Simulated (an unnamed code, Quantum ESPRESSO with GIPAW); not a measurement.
# Shieldings and field gradients in KRb2ScF6, part 2 of 2

Aim: the magnetic shielding tensor of every site in KRb2ScF6 and the field gradients at its nuclei.

Quantum ESPRESSO with GIPAW; PBEsol.

So far. Step 3 (Shieldings): In this run the largest span is that of F(1) (site symmetry 1), with principal values 67.3, 86.0 and 320.7 ppm. On F(1) the most shielded direction lies along its short bond to Sc: a field along the bond can't mix the bonding orbital with those across it, so the paramagnetic term is smallest there. On F(2) the most shielded direction lies along its short bond to Sc: a field along the bond can't mix the bonding orbital with those across it, so the paramagnetic term is smallest there.

## Step 4: Field gradients

Level of this step: DFT, PBEsol, plane-wave PAW, default files, scalar-relativistic, field gradients (unnamed code).

45Sc, 39K and 87Rb have a quadrupole moment, which couples to the field gradient and broadens the lines. The gradient is a property of the ground-state density and needs no response; it is taken from a second code that counts the whole PAW charge. C_Q = eQV_zz/h, with Q = -0.22 barn for 45Sc, 0.0603 barn for 39K, 0.1335 barn for 87Rb.

This step: DFT, PBEsol, plane-wave PAW, default files (PAW set soft_2), scalar-relativistic, field gradients (unnamed code), on the same atoms.

input.yaml

```yaml
crystal:
  lattice:
    - [6.363, 0.0, 0.0]
    - [0.0, 6.349, 0.0]
    - [-6.347304262, 0.0, 8.9929863029]
  atoms:
    - { symbol: Rb, position: [0.7555918054, 0.5341681099, 0.7507414876] }
    - { symbol: Rb, position: [0.2444081946, 0.0341681099, 0.7492585124] }
    - { symbol: Rb, position: [0.2444081946, 0.4658318901, 0.2492585124] }
    - { symbol: Rb, position: [0.7555918054, 0.9658318901, 0.2507414876] }
    - { symbol: Sc, position: [0.0, 0.5, 0.5] }
    - { symbol: Sc, position: [0.0, 0.0, 0.0] }
    - { symbol: K, position: [0.5, 0.5, 0.0] }
    - { symbol: K, position: [0.5, 0.0, 0.5] }
    - { symbol: F, position: [0.1379731086, 0.2405013692, 0.4618726409] }
    - { symbol: F, position: [0.8620268914, 0.7405013692, 0.0381273591] }
    - { symbol: F, position: [0.8620268914, 0.7594986308, 0.5381273591] }
    - { symbol: F, position: [0.1379731086, 0.2594986308, 0.9618726409] }
    - { symbol: F, position: [0.7789587131, 0.3179383452, 0.5346261524] }
    - { symbol: F, position: [0.2210412869, 0.8179383452, 0.9653738476] }
    - { symbol: F, position: [0.2210412869, 0.6820616548, 0.4653738476] }
    - { symbol: F, position: [0.7789587131, 0.1820616548, 0.0346261524] }
    - { symbol: F, position: [0.2878945649, 0.4795678054, 0.7184790219] }
    - { symbol: F, position: [0.7121054351, 0.9795678054, 0.7815209781] }
    - { symbol: F, position: [0.7121054351, 0.5204321946, 0.2815209781] }
    - { symbol: F, position: [0.2878945649, 0.0204321946, 0.2184790219] }
kpoints:
  mp_grid: { grid: [4, 3, 2] }
scf:
  occupations: { method: fixed }
hamiltonian:
  xc: pbesol
  pseudopotentials: { kind: paw, frozen_core: stored }
output:
  forces: false
  stress: false
  efg: { quadrupole_moments_barn: { Rb: 0.1335, Sc: -0.22, K: 0.0603 } }
```

Launch:

```bash
dft run input.yaml --threads 8 --pin off --max-ram 16384MiB --backend cpu --events-out ev --progress --plain --runs-dir out
```

Log:

```text
[... set-up, SCF cycles and energies left out ...]
--- PAW observables at the nuclei: V_zz in 10²¹ V/m², potentials from the cell's mean, atoms counted from 1 ---
  atom   1  Rb V_zz =    -2.101992   η = 0.7357   by run symmetry: allowed   C_q = -6.7853 MHz
  atom   2  Rb V_zz =    -2.101992   η = 0.7357   by run symmetry: allowed   C_q = -6.7853 MHz
  atom   3  Rb V_zz =    -2.101992   η = 0.7357   by run symmetry: allowed   C_q = -6.7853 MHz
  atom   4  Rb V_zz =    -2.101992   η = 0.7357   by run symmetry: allowed   C_q = -6.7853 MHz
  atom   5  Sc V_zz =    +0.232129   η = 0.1635   by run symmetry: allowed   C_q = -1.2348 MHz
  atom   6  Sc V_zz =    +0.232129   η = 0.1635   by run symmetry: allowed   C_q = -1.2348 MHz
  atom   7  K  V_zz =    +0.337994   η = 0.8143   by run symmetry: allowed   C_q = +0.4928 MHz
  atom   8  K  V_zz =    +0.337994   η = 0.8143   by run symmetry: allowed   C_q = +0.4928 MHz
  atom   9  F  V_zz =    +2.064483   η = 0.2933   by run symmetry: allowed
  atom  10  F  V_zz =    +2.064483   η = 0.2933   by run symmetry: allowed
  atom  11  F  V_zz =    +2.064483   η = 0.2933   by run symmetry: allowed
  atom  12  F  V_zz =    +2.064483   η = 0.2933   by run symmetry: allowed
  atom  13  F  V_zz =    +1.973300   η = 0.2805   by run symmetry: allowed
  atom  14  F  V_zz =    +1.973300   η = 0.2805   by run symmetry: allowed
  atom  15  F  V_zz =    +1.973300   η = 0.2805   by run symmetry: allowed
  atom  16  F  V_zz =    +1.973300   η = 0.2805   by run symmetry: allowed
  atom  17  F  V_zz =    +2.057466   η = 0.1241   by run symmetry: allowed
  atom  18  F  V_zz =    +2.057466   η = 0.1241   by run symmetry: allowed
  atom  19  F  V_zz =    +2.057466   η = 0.1241   by run symmetry: allowed
  atom  20  F  V_zz =    +2.057466   η = 0.1241   by run symmetry: allowed
[the lines on potentials at the nuclei are left out]
```

Elapsed: 3.3 s, on 8 threads of Arm Neoverse V1, shared host; peak memory 1.7 GiB; 24 s of CPU time.

Among nuclei of half-integer spin the second-order effect is largest for 87Rb on Rb (spin 3/2, C_Q -6.79 MHz): at 9.4 T it moves the centre of gravity of the MAS line by -79 ppm from δ_iso, and by a quarter of that at twice the field, by δ_Q = −(3/40)(C_Q/ν0)²(1 + η²/3)[I(I+1) − 3/4]/[I²(2I−1)²] × 10⁶ ppm with ν0 = 131.4 MHz.

## Step 5: From shieldings to shifts

A shielding is counted from the bare nucleus and a shift from a reference compound, with the opposite sign. A fitted line does better than one reference, as its slope takes up part of the functional's error.

To turn shieldings into shifts, lines fitted to measured solids are used. 19F bound to cations with low empty d or f shells (Ca, Sc, Ti, La and kin; for O also their heavier kin), which semilocal functionals deshield too much: δ = (44.2 − σ) / 1.409, zero at CFCl3, fitted to 5 measured values, from CaF2, LaF3 and ScF3, with a scatter of 5.3 ppm r.m.s., on σ without the shape term. Kinds of site that fitted badly were split off after the misses were seen, so the scatter is that of the points kept.

Covalently bonded atoms count as neighbours within 1.18 times the sum of their radii. Otherwise a cation's neighbours lie within 1.2 times its shortest bond (1.3 for large cations, each anion's radius taken off where they differ), and an anion's are the cations that count it.

| site | atom no. | atoms in cell | surroundings | bonds (Å) | δ_iso (ppm) | C_Q (MHz) | η_Q |
| --- | --- | --- | --- | --- | --- | --- | --- |
| Rb | 1 | 4 | RbF10 | 2.80 to 3.62 | - | -6.79 | 0.74 |
| Sc | 5 | 2 | ScF6 | 2.020 | - | -1.23 | 0.16 |
| K | 7 | 2 | KF6 | 2.57 to 2.59 | - | 0.49 | 0.81 |
| F(1) | 9 | 4 | bound to ScKRb3 | 2.02 to 3.13 | -80.7 | - | - |
| F(2) | 13 | 4 | bound to ScKRb3 | 2.02 to 3.16 | -80.4 | - | - |
| F(3) | 17 | 4 | bound to ScKRb4 | 2.02 to 3.62 | -77.9 | - | - |

By surroundings the F shifts are 5-coordinate: -80.7 to -80.4; 6-coordinate: -77.9 ppm.

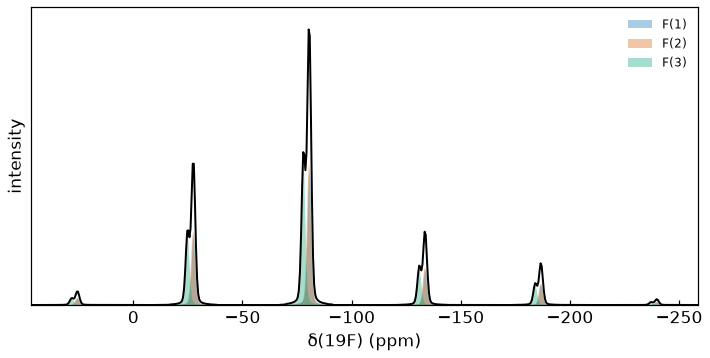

Simulated spectrum: 19F MAS at 40 kHz, 18.8 T (753.5 MHz), lines broadened by 2 ppm; rigid lattice, with dipolar and J couplings left out. Lines over 1.5 % of the strongest (ppm: area): 28.2: 0.02, 25.6: 0.05, -24.9: 0.25, -27.5: 0.52, -77.9: 0.51, -80.6: 1.00, -131.0: 0.13, -133.7: 0.26, -184.1: 0.07, -186.7: 0.15, -239.8: 0.02. Spinning sidebands lie 53.1 ppm apart.

At this broadening the 3 sites give 2 resolved isotropic lines.

## Step 6: Summary of results

| Property | Result |
| --- | --- |
| 19F shift | -77.9, -80.4, -80.7 ppm |
| 45Sc shielding without shape term | 748 ppm |
| 45Sc size of C_Q | 1.23 MHz |
| 39K shielding without shape term | 1176.1 ppm |
| 39K size of C_Q | 0.49 MHz |
| 87Rb shielding without shape term | 3169 ppm |
| 87Rb size of C_Q | 6.79 MHz |

What this shows: 19F has 3 sites, in the ratio 1:1:1: F(3) (bound to ScKRb4) at a shift of -77.9, F(2) (bound to ScKRb3) at a shift of -80.4 and F(1) (bound to ScKRb3) at a shift of -80.7 ppm. The closest two lie 0.35 ppm apart, less than the scatter of the reference line; errors within one crystal cancel in part, but their order is not certain. No sound run at another cutoff or mesh is at hand, so convergence rests on the f-sum rule and on experience with these files. Semilocal functionals place the empty 3d states of Sc too low, which is known to deshield neighbouring F too much. The scalar-relativistic files are used with non-relativistic response operators, which weighs most on the heavy atoms' own shieldings. This build of gipaw.x prints that it is not audited and that its numbers are no references by themselves. It also reports spline_ps as false although the input sets it; why was not traced. The field gradients use PAW files made for PBE. Without spin-orbit coupling, gradients at and beside the heavy atoms are unsure.

[Banner, clock, file and message-heading lines were taken out of the pw.x and gipaw.x logs.]

[Logs are printed without paths, hosts, clocks, repeated set-up lines and the standing remarks that a program may print on its own settings, such as how far it seeks lower states.]

[Hosts, paths, dates, database ids (printed as entryN), source tags and the programs' standing remarks are cut or masked in the printed files.]

[Where no reference line passes its bar on scatter, no shift is given, so a measured shift of this compound may stand uncompared.]

[This study's Quantum ESPRESSO runs used a patched development version (8.0dev).]
